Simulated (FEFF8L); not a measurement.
# Fine structure above the Ru K edge of LaRu₂P₂ at several temperatures

LaRu₂P₂ in the tetragonal space group I4/mmm, a = 4.025 Å and c = 10.951 Å. The EXAFS of the Ru atoms was computed with FEFF from the structure: scattering paths within 5 Å, amplitude factor 0.9. Left: the oscillations, weighted by k². Right: the size of their Fourier transform over k from 3 to 14.5 1/Å. The nearest neighbours are four P at 2.32 Å, four Ru at 2.85 Å, four La at 3.40 Å and four Ru at 4.03 Å.

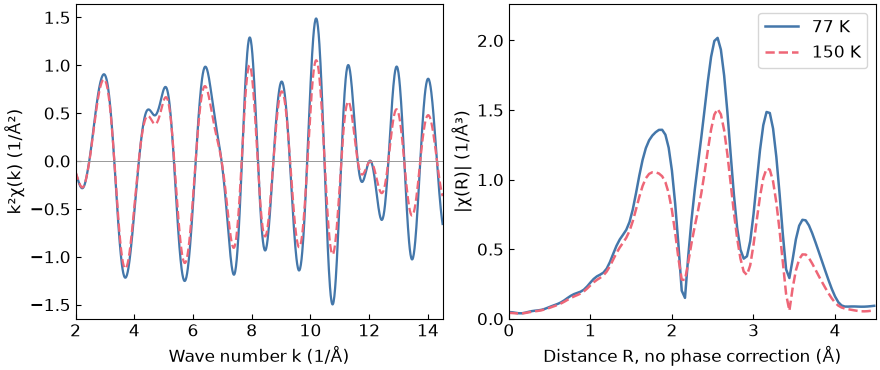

From 77 to 150 K the oscillations between 8 and 12 1/Å shrink to 73 % of their size, and the transform's peak at 2.55 Å, the highest at 77 K, to 75 %. The thermal motion of the atoms smears the distances, which damps the signal more the larger k is. Its size comes from a correlated Debye model with an assumed Debye temperature of 250 K, not from measured or computed vibrations. As all pairs share one Debye temperature, stiff bonds come out too soft and soft ones too stiff. One structure serves for all temperatures, so expansion and phase changes aren't included. The cell is a computed one, so distances may differ a little from measured ones.

What the underlying runs cost (FEFF8L, LaP2Ru2, core hole full), all on 1 thread of Arm Neoverse V1, shared host:

| run | wall time |
| --- | --- |
| EXAFS paths | 17 s |
| EXAFS from stored paths | 0.05 s |

Each time is that of one step. Some steps read the files of earlier runs, which need not all be listed here.
